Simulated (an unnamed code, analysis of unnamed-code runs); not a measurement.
# The vacancy V_O (F centre) in Li2O (Fm-3m) at charge +1

One charge state (+1) of a vacancy in Li2O (Fm-3m), run in a cell of 96 host atoms with 1 O taken out.

Program: the unnamed code. Level of theory: plane-wave PAW DFT, PBEsol; relaxation and single points of a defect supercell at fixed charge in a uniform background. Results are calculated unless marked as measured.

**1. Set-up**

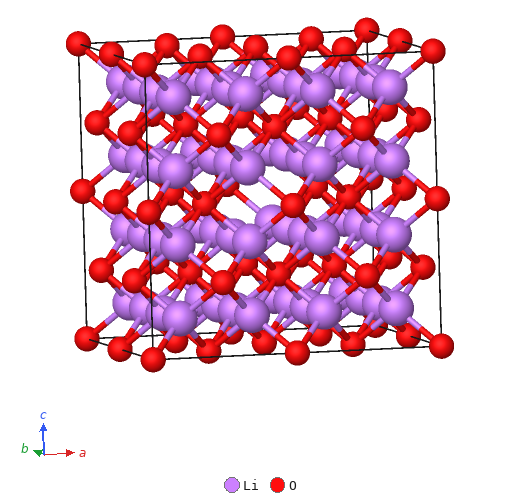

The starting structure, seen slightly off an axis (lithium purple, oxygen red). Some periodic images of atoms are drawn too.

The cell holds 95 atoms: 64 Li and 31 O. Cell: a = 9.160 Å, b = 9.160 Å, c = 9.160 Å, α = 90.0°, β = 90.0°, γ = 90.0°. It derives from Li2O (space group Fm-3m). Nearest the centre at fractional (0.500, 0.500, 0.500): Li4 at 1.98 Å, Li20 at 1.98 Å, Li31 at 1.98 Å, Li54 at 1.98 Å, Li39 at 1.98 Å, Li62 at 1.98 Å, Li73 at 1.98 Å, Li89 at 1.98 Å. The cell carries charge +1.

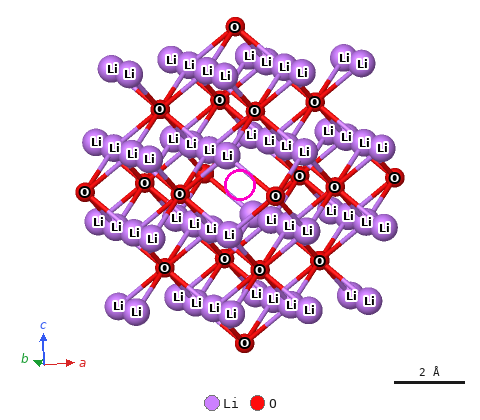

The atoms within 5 Å of the centre. A ring marks the centre wherever it is empty.

Known beforehand: the electronic dielectric constant, 2.93, and the static one, 6.74, computed on the host (DFPT, PBEsol, on the LDA cell), and a cell off the functional's own equilibrium shifts the ionic part.

The cell's shortest repeat is 9.2 Å.

Spin is on, and the cell's moment is fixed at 1 μB.

**2. Geometry, PBEsol**

Random displacements of about 0.05 Å break the site symmetry at the start, so that the relaxation can reach a distorted minimum if there is one. Forces are taken at the zone centre alone. The cell holds 1 electron fewer than the neutral one, with a uniform background that keeps it neutral on the whole. The electron count is odd, so at least one spin is unpaired; this run locks the moment at 1 μB.

The input, qp1_M1.relax_smeared/input.yaml:

```yaml
crystal:
  lattice:
    - [4.5798872, 0.0, 0.0]
    - [0.0, 4.5798872, 0.0]
    - [0.0, 0.0, 4.5798872]
  atoms:
    - { symbol: Li, position: [0.25, 0.25, 0.75] }
    - { symbol: Li, position: [0.25, 0.75, 0.25] }
    - { symbol: Li, position: [0.75, 0.25, 0.25] }
    - { symbol: Li, position: [0.75, 0.75, 0.75] }
    - { symbol: Li, position: [0.25, 0.25, 0.25] }
    - { symbol: Li, position: [0.25, 0.75, 0.75] }
    - { symbol: Li, position: [0.75, 0.25, 0.75] }
    - { symbol: Li, position: [0.75, 0.75, 0.25] }
    - { symbol: O, position: [0.0, 0.0, 0.0] }
    - { symbol: O, position: [0.0, 0.5, 0.5] }
    - { symbol: O, position: [0.5, 0.0, 0.5] }
    - { symbol: O, position: [0.5, 0.5, 0.0] }
  supercell: [2, 2, 2]
  defects: [{ vacancy: 92 }]
total_charge: 1
basis:
  ecutwfc: 420
  xc_grid: 2
hamiltonian:
  xc: pbesol
kpoints:
  mp_grid: { grid: [1, 1, 1] }
magnetization:
  spin_polarized: true
  initial_magnetization: 1
  spin_locking: { lock_magnetization: hard }
scf:
  occupations: { method: fermi_dirac, width: 0.01 }
  max_iter: 100
output:
  forces: true
  charged_corrections: { epsilon: 2.93, static_epsilon: 6.74 }
relax:
  f_tol: 0.01
  max_steps: 80
  random_displacement: { amplitude: 0.05, seed: 7 }
checkpoint:
  write: "../qp1_M1.relax_smeared.run"
  compress: false
  write_wavefunctions: true
  write_every: 100000
```

Started as:

```console
$ dft run input.yaml --threads 4 --pin off --max-ram 7536MiB --backend cpu --events-out ev --progress --plain --runs-dir out
```

Numbers of over 12 decimals in the logs are rounded to 6 here.

Output:

```text
[... repeated set-up lines and file paths are left out, and long positions are rounded to six places ...]
Engine: dft, x86_64-unknown-linux-gnu
Pseudopotentials: kind: paw
Pseudopotential: Li, paw, valence charge 3, recommended cutoff 420 eV (normal), Li.paw
Pseudopotential: O, paw, valence charge 6, recommended cutoff 420 eV (normal), O.paw
Functional definition: PBEsol
  exchange = pbesol_x
  correlation = pbesol_c
Crystal: 95 atoms, lattice volume = 768.519 Å³
Basis set: ecut = 420 eV, 15155 PW (Γ), exchange–correlation on 128×128×128 points (8 copies of the dense FFT grid, shifted against one another)
Bands: 284, of which v1, the nominal top of the filled ones, is band 189 counted from 1 (188 counted from 0)
Symmetry: 1 space group operations
k-points: 1
Non-local potential: Li, projectors of the file, l = 0: 3, l = 1: 2, l = 2: 1
Non-local potential: O, projectors of the file, l = 0: 2, l = 1: 2, l = 2: 1
PAW form: soft (Blöchl's): semilocal exchange-correlation on the pseudo side does not see the compensation charge
PAW frozen core: O, regenerated for the run's functional, and the local potential with it (the file was generated under x = pbe(κ = 0.804, μ = 0.219515), c = pbe(β = 0.066725))
PAW one-centre angular grid: Li, 110 points (default); XC on 64 Gauss nodes
PAW one-centre angular grid: O, 110 points (default); XC on 64 Gauss nodes
Initial density: superposition of atomic densities (chi_scale 0.1, normalization cell, long waves kept (reshape's long-wave potential 0.42 eV rms))
Starting moments: Σ|m| = 1 μB on 95 of 95 sites
Initial wavefunctions: pseudopotential atomic-orbital guess
Functional: x = pbesol(κ = 0.804, μ = 0.123457), c = pbesol(β = 0.046)
SCF iter   1: F=—  HF=-30475.856658 eV  |F-HF|=—  |Δ(HF+E_count)|=         —  Δρ=2.51e-2 (↑2.30e-2 ↓2.51e-2)  dr2=1.23e1  dr2_m=7.10e-2  M=1.000 μB ∫|m|=1.014 μB  β_m=0.30  ethr=3.10e-3  ⟨swp⟩=5.0  Hψ=2210  notcnv=0  defer=116
preconditioner: auto → Resta (q_TF=auto, 2.423 Å⁻¹)  ε∞=3.0  [insulator: Δε(μ)=1.104 eV  Ē_g=14.999 eV  σ=0.010 eV  W_gap=1.00  n_scr=178 (ndim 8)  ℏωp=21.1 eV  f_vac=0.000  D(μ)=0.00/eV (n_scr^D=0)  ε∞_Penn≈3.0]
spin=Collinear: Resta preconditioning applied to the charge; magnetization (m = ρ↑ − ρ↓) channel mixes plain (no charge-response kernel on spin).
SCF iter   2: F=—  HF=-30474.787670 eV  |F-HF|=—  |Δ(HF+E_count)|=    1.07e0  Δρ=1.86e-2 (↑1.71e-2 ↓1.86e-2)  dr2=7.33e0  dr2_m=3.89e-2  M=1.000 μB ∫|m|=1.016 μB  β_m=0.65  ethr=3.10e-3  ⟨swp⟩=2.0  Hψ=660  notcnv=0  defer=143
SCF iter   3: F=—  HF=-30475.187713 eV  |F-HF|=—  |Δ(HF+E_count)|=   4.00e-1  Δρ=4.54e-3 (↑4.54e-3 ↓4.44e-3)  dr2=4.44e-1  dr2_m=2.79e-4  M=1.000 μB ∫|m|=1.031 μB  β_m=0.55  ethr=1.94e-3  ⟨swp⟩=2.0  Hψ=589  notcnv=0  defer=175
SCF iter   4: F=—  HF=-30475.105729 eV  |F-HF|=—  |Δ(HF+E_count)|=   8.20e-2  Δρ=1.28e-3 (↑1.21e-3 ↓1.28e-3)  dr2=3.14e-2  dr2_m=2.36e-4  M=1.000 μB ∫|m|=1.030 μB  β_m=0.77  ethr=1.18e-4  ⟨swp⟩=2.0  Hψ=776  notcnv=0  defer=177
SCF iter   5: F=—  HF=-30475.141675 eV  |F-HF|=—  |Δ(HF+E_count)|=   3.59e-2  Δρ=5.23e-4 (↑5.09e-4 ↓5.23e-4)  dr2=6.04e-3  dr2_m=4.16e-6  M=1.000 μB ∫|m|=1.027 μB  β_m=0.79  ethr=8.32e-6  ⟨swp⟩=3.0  Hψ=663  notcnv=0  defer=177
SCF iter   6: F=—  HF=-30475.142438 eV  |F-HF|=—  |Δ(HF+E_count)|=   7.63e-4  Δρ=4.09e-4 (↑4.09e-4 ↓4.09e-4)  dr2=4.03e-3  dr2_m=9.95e-7  M=1.000 μB ∫|m|=1.026 μB  β_m=0.63  ethr=1.60e-6  ⟨swp⟩=2.0  Hψ=654  notcnv=0  defer=177
SCF iter   7: F=—  HF=-30475.141865 eV  |F-HF|=—  |Δ(HF+E_count)|=   5.73e-4  Δρ=1.58e-4 (↑1.58e-4 ↓1.57e-4)  dr2=5.96e-4  dr2_m=2.07e-7  M=1.000 μB ∫|m|=1.026 μB  β_m=0.81  ethr=1.07e-6  ⟨swp⟩=2.0  Hψ=577  notcnv=0  defer=177
SCF iter   8: F=—  HF=-30475.142847 eV  |F-HF|=—  |Δ(HF+E_count)|=   9.81e-4  Δρ=3.95e-5 (↑3.90e-5 ↓3.95e-5)  dr2=3.85e-5  dr2_m=2.00e-8  M=1.000 μB ∫|m|=1.026 μB  β_m=0.67  ethr=1.58e-7  ⟨swp⟩=2.0  Hψ=712  notcnv=0  defer=177
SCF iter   9: F=-30475.142844 eV  HF=-30475.142843 eV  |F-HF|=3.14e-7  |Δ(HF+E_count)|=   3.65e-6  Δρ=4.94e-6 (↑4.88e-6 ↓4.94e-6)  dr2=6.82e-7  dr2_m=5.37e-9  M=1.000 μB ∫|m|=1.026 μB  ethr=6.63e-10  ⟨swp⟩=1.5  Hψ=1221  notcnv=0
SCF 1 converged in 9 iterations: F = -30475.142844 eV  dr2 = 6.82e-7
  greatest PAW one-centre occupation: 1.000 electrons in one spin orbital (limit 2), on the Li atom at site 6 (counted from 0), in its partial waves of l = 0
relax step   1: F+E_penalty+E_count = -30475.14284355 eV  Δ(F+E_penalty+E_count) = +0.000e0 eV  max|allowed force component| = 1.028e0 eV/Å  Δτ_max = 0.0000 Å  (9 SCF iters, dr2 threshold 2.50e-6 eV, accepted)
[... the SCF cycles and remarks between the steps are left out from here to the last step ...]
relax step   2: F+E_penalty+E_count = -30476.32321222 eV  Δ(F+E_penalty+E_count) = -1.180e0 eV  max|allowed force component| = 5.146e-1 eV/Å  Δτ_max = 0.1176 Å  (6 SCF iters, dr2 threshold 6.60e-5 eV, accepted)
relax step   3: F+E_penalty+E_count = -30476.75623359 eV  Δ(F+E_penalty+E_count) = -4.330e-1 eV  max|allowed force component| = 2.889e-2 eV/Å  Δτ_max = 0.0917 Å  (7 SCF iters, dr2 threshold 1.66e-5 eV, accepted)
SCF iter   1: F=—  HF=-30476.756734 eV  |F-HF|=—  |Δ(HF+E_count)|=         —  Δρ=2.20e-4 (↑1.98e-4 ↓2.20e-4)  dr2=7.80e-4  dr2_m=3.82e-6  M=1.000 μB ∫|m|=1.023 μB  β_m=0.30  ethr=3.73e-6  ⟨swp⟩=5.5  Hψ=1434  notcnv=0  defer=180
SCF iter   2: F=—  HF=-30476.756725 eV  |F-HF|=—  |Δ(HF+E_count)|=   8.90e-6  Δρ=1.55e-4 (↑1.38e-4 ↓1.55e-4)  dr2=3.74e-4  dr2_m=1.98e-6  M=1.000 μB ∫|m|=1.023 μB  β_m=0.61  ethr=2.07e-7  ⟨swp⟩=1.0  Hψ=654  notcnv=0  defer=180
SCF iter   3: F=—  HF=-30476.756778 eV  |F-HF|=—  |Δ(HF+E_count)|=   5.32e-5  Δρ=4.26e-5 (↑4.08e-5 ↓4.26e-5)  dr2=4.63e-5  dr2_m=3.63e-8  M=1.000 μB ∫|m|=1.023 μB  β_m=0.55  ethr=9.93e-8  ⟨swp⟩=2.0  Hψ=671  notcnv=0  defer=180
SCF iter   4: F=—  HF=-30476.757793 eV  |F-HF|=—  |Δ(HF+E_count)|=   1.02e-3  Δρ=7.73e-6 (↑7.36e-6 ↓7.73e-6)  dr2=1.27e-6  dr2_m=1.03e-8  M=1.000 μB ∫|m|=1.023 μB  β_m=0.78  ethr=1.23e-8  ⟨swp⟩=2.0  Hψ=637  notcnv=0  defer=180
SCF iter   5: F=—  HF=-30476.757794 eV  |F-HF|=—  |Δ(HF+E_count)|=   5.41e-7  Δρ=3.30e-6 (↑3.27e-6 ↓3.30e-6)  dr2=2.48e-7  dr2_m=7.11e-10  M=1.000 μB ∫|m|=1.023 μB  β_m=0.67  ethr=3.37e-10  ⟨swp⟩=2.0  Hψ=759  notcnv=0  defer=180
SCF iter   6: F=-30476.757794 eV  HF=-30476.757794 eV  |F-HF|=7.19e-9  |Δ(HF+E_count)|=   2.24e-8  Δρ=1.16e-6 (↑1.10e-6 ↓1.16e-6)  dr2=2.74e-8  dr2_m=2.09e-10  M=1.000 μB ∫|m|=1.023 μB  ethr=2.65e-11  ⟨swp⟩=3.0  Hψ=1198  notcnv=0
SCF 4 converged in 6 iterations: F = -30476.757794 eV  dr2 = 2.74e-8
relax step   4: F+E_penalty+E_count = -30476.75779355 eV  Δ(F+E_penalty+E_count) = -1.560e-3 eV  max|allowed force component| = 8.742e-4 eV/Å  Δτ_max = 0.0091 Å  (6 SCF iters, accepted)
NSCF: frozen V_eff on 1 k-points
the search or the solves at the SCF's close seem to have found levels that the self-consistency loop had missed (the run counts 4). By its estimate they hold under 1e-12 electrons; where the run keeps them, the occupations were computed again with them
SCF converged after 6 iterations
Stability checked in part: among states of this total moment the steps that led to this state did not find it unstable. No probe was made; neither looks for a lower state of another moment (fixed_total_moment; see scf.lower_state_search)
Magnetization: 1.0000 μB (189.0000 up, 188.0000 down)
Absolute magnetization: 1.0235 μB (∫|ρ↑−ρ↓|, with the PAW one-centre terms)
Spin contamination: 0.0023 ħ² per cell (⟨S²⟩ above its minimum at these occupations)
Per-site moments (μB) at R_I (Å): [(0.000296519, 0.817155), (0.000296629, 0.817116), (0.000296424, 0.817132), [... 92 left out ...]
Free energy (F): -30476.757794 eV
Harris-Foulkes:  -30476.757794 eV  (|F-HF|=7.19e-9)
Internal energy: -30476.757794 eV  (E = F + TS)
E sigma→0 (E₀):  -30476.757794 eV
Fermi energy:    5.304162 (↑ 6.224460, ↓ 4.446729) eV
--- Per-component energies (eV) ---
  E_band       = -5454.675047
  E_kinetic    = 6933.257774
  E_local      = -18139.324139  (includes V_loc(G=0)·N_el)
  E_nonlocal   = -611.104255
  E_hartree    = 6039.592824
  E_xc         = -2998.677894
  E_vxc        = -3861.456013  (∫ρ·V_xc dr)
  E_paw        = -5980.051790  (= ΣΔE_a)
  E_vpaw       = -1855.324926  (= ΣTr[D̂ρ^β])
  E_aug_tail   = 0.079424  (compensation charges beyond the density's cutoff)
  E_ewald      = -15721.623662
  E_core_change = 1.093925  (= ΣΔE_core)
  E_smearing   = -0.000000  (= −TS)
  E_closure    = 0.000000  (closes the sum)
  E_deformation_potential = 17.645899  (in the stress; not in F)
  Σ components = -30476.757794   (vs F -30476.757794, Δ=0.00e0)
--- Forces (eV/Å), atoms counted from 1 ---
  atom   1  Li    -0.00021715    -0.00011629     0.00007955
  atom   2  Li    -0.00018817    -0.00022800    -0.00023339
  [... 1 atom left out ...]
  atom   4  Li     0.00073481     0.00030446     0.00055728
  [... 15 atoms left out ...]
  atom  20  Li     0.00041531     0.00024680    -0.00030054
  [... 10 atoms left out ...]
  atom  31  Li     0.00078338    -0.00087445     0.00080732
  [... 7 atoms left out ...]
  atom  39  Li     0.00035240    -0.00045359    -0.00005826
  [... 7 atoms left out ...]
  atom  47  O      0.00008545     0.00007777    -0.00016138
  [... 6 atoms left out ...]
  atom  54  Li    -0.00066424     0.00055262     0.00070452
  [... 3 atoms left out ...]
  atom  58  O      0.00001274    -0.00031745    -0.00057684
  [... 3 atoms left out ...]
  atom  62  Li    -0.00069347     0.00067813    -0.00086953
  [... 10 atoms left out ...]
  atom  73  Li    -0.00021912    -0.00053444    -0.00007318
  [... 15 atoms left out ...]
  atom  89  Li    -0.00041867    -0.00041129    -0.00068577
  [... 6 atoms left out ...]
  max |Σ_I F_I| component: 2.51e-5 eV/Å
--- Charged-cell corrections in eV (Makov–Payne, q = +1.000 e, ε = 6.740) ---
  F (periodic)     = -30476.757794  (uncorrected; the corrections below are reported, never added to it)
  E_corr1          = +0.330889  (monopole, q²α_M/2εL)
  F Makov-Payne    = -30476.426905  (F + E_corr1; no measured alignment; for a localised charge, not one spread in a band: unchecked)
  no potential alignment in this run, which stands beside a crystal: run the host's input off dft write-host-input, and read the two finished runs by dft place-levels (neither reads a slab, a wire or a sheet, whose cell leaves a vacuum)
--- Band table (eV) ---
  k-point 0 ↑: bands = ["-39.5036", "-39.4668", "-39.4665", "-39.4663", [... 276 left out ...] "16.4316", "16.4647", "16.4647", "16.4648"]
  k-point 0 ↓: bands = ["-39.4796", "-39.4428", "-39.4425", "-39.4423", [... 276 left out ...] "16.4490", "16.4683", "16.4683", "16.4741"]
--- Relaxed structure (4 steps of the walk, 4 accepted, 0 SCFs on fresh bases) ---
  F+E_penalty+E_count = -30476.75779355 eV   max|allowed force component| = 8.742e-4 eV/Å
  atoms:
    - { symbol: Li, position: [0.125066, 0.124358, 0.374666] }
    - { symbol: Li, position: [0.125068, 0.374428, 0.124601] }
    [... 1 atom left out ...]
    - { symbol: Li, position: [0.364518, 0.363822, 0.364054] }
    [... 15 atoms left out ...]
    - { symbol: Li, position: [0.364540, 0.363816, 0.635859] }
    [... 10 atoms left out ...]
    - { symbol: Li, position: [0.364490, 0.635643, 0.364027] }
    [... 7 atoms left out ...]
    - { symbol: Li, position: [0.364530, 0.635618, 0.635840] }
    [... 7 atoms left out ...]
    - { symbol: O, position: [0.251385, 0.499716, 0.749004] }
    [... 6 atoms left out ...]
    - { symbol: Li, position: [0.636336, 0.363794, 0.364061] }
    [... 3 atoms left out ...]
    - { symbol: O, position: [0.500421, 0.250672, 0.250931] }
    [... 3 atoms left out ...]
    - { symbol: Li, position: [0.636352, 0.363789, 0.635888] }
    [... 10 atoms left out ...]
    - { symbol: Li, position: [0.636301, 0.635602, 0.364094] }
    [... 15 atoms left out ...]
    - { symbol: Li, position: [0.636337, 0.635609, 0.635895] }
    [... 6 atoms left out ...]
```

It took 65 s on 4 threads of Intel Xeon Platinum 8488C (Sapphire Rapids), shared host; peak memory 1.6 GiB.

Relaxation path:

```
step  energy less that of the first step (eV)  largest force component (eV/Å)
   1                                   0.0000                          1.0279
   2                                  -1.1804                          0.5146
   3                                  -1.6134                          0.0289
   4                                  -1.6149                          0.0009
```

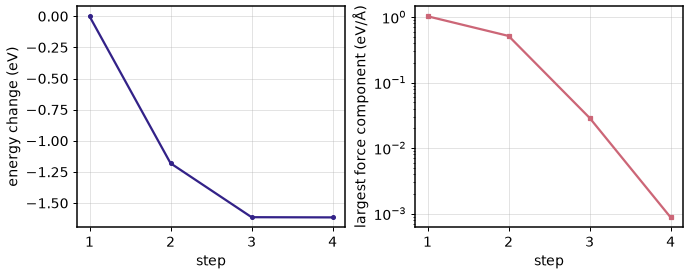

Energy and largest force along the relaxation.

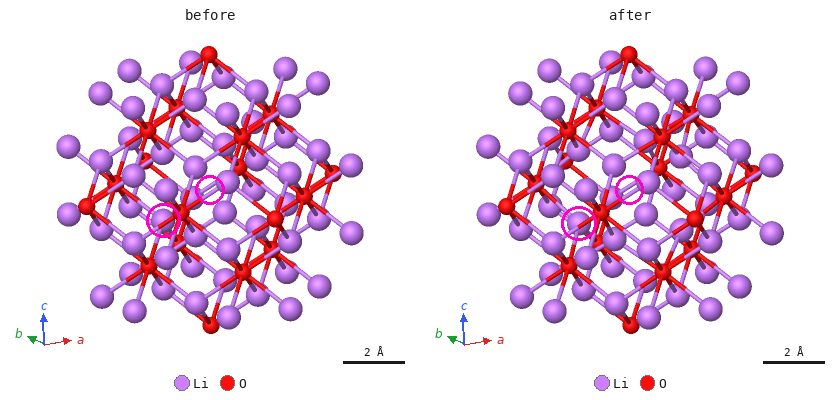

Before and after: the atoms that start within 5 Å of the centre. Li31, which moves most, is ringed if it is among them. A ring with no atom in it marks the empty centre.

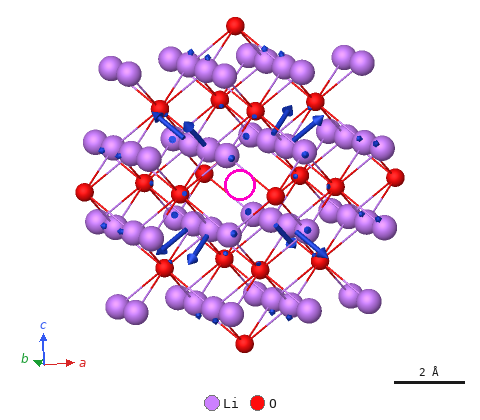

Displacements in the relaxation from the typed sites near the centre, exaggerated, the mean shift taken out; the longest in the cell stands for 0.17 Å. A ring marks the centre wherever it is empty.

The atoms that moved most (Å, from the sites as typed, ahead of the random displacement, the mean shift of all atoms taken out):

```
atom      dx      dy      dz  length
Li31  -0.100   0.100  -0.100   0.173
Li62   0.100  -0.100   0.100   0.173
Li54   0.100  -0.100  -0.100   0.173
Li89   0.100   0.100   0.100   0.173
 Li4  -0.100  -0.100  -0.100   0.173
Li20  -0.100  -0.100   0.100   0.173
Li39  -0.100   0.100   0.100   0.173
Li73   0.100   0.100  -0.100   0.173
```

The largest force component ends at 0.0009 eV/Å, within the tolerance of 0.01 eV/Å. The energy fell by 1.61 eV, counted from the randomly displaced start.

The atoms nearest to the centre after the run:

```
atom  distance (Å)
Li39         2.152
Li31         2.153
Li20         2.155
 Li4         2.156
Li73         2.157
Li89         2.157
Li62         2.160
Li54         2.160
```

(Part 1 of 2 ends here.)

[Logs are printed without paths, hosts, clocks, repeated set-up lines and the standing remarks that a program may print on its own settings, such as how far it seeks lower states.]

[Hosts, paths, dates, database ids (printed as entryN), source tags and the programs' standing remarks are cut or masked in the printed files.]

[A defect's name tells the site on which it was built; relaxed atoms can leave that site.]

[For some hosts the program warned that the k-mesh of the response run may be too coarse for force constants and the static dielectric constant; such warnings are not shown here.]
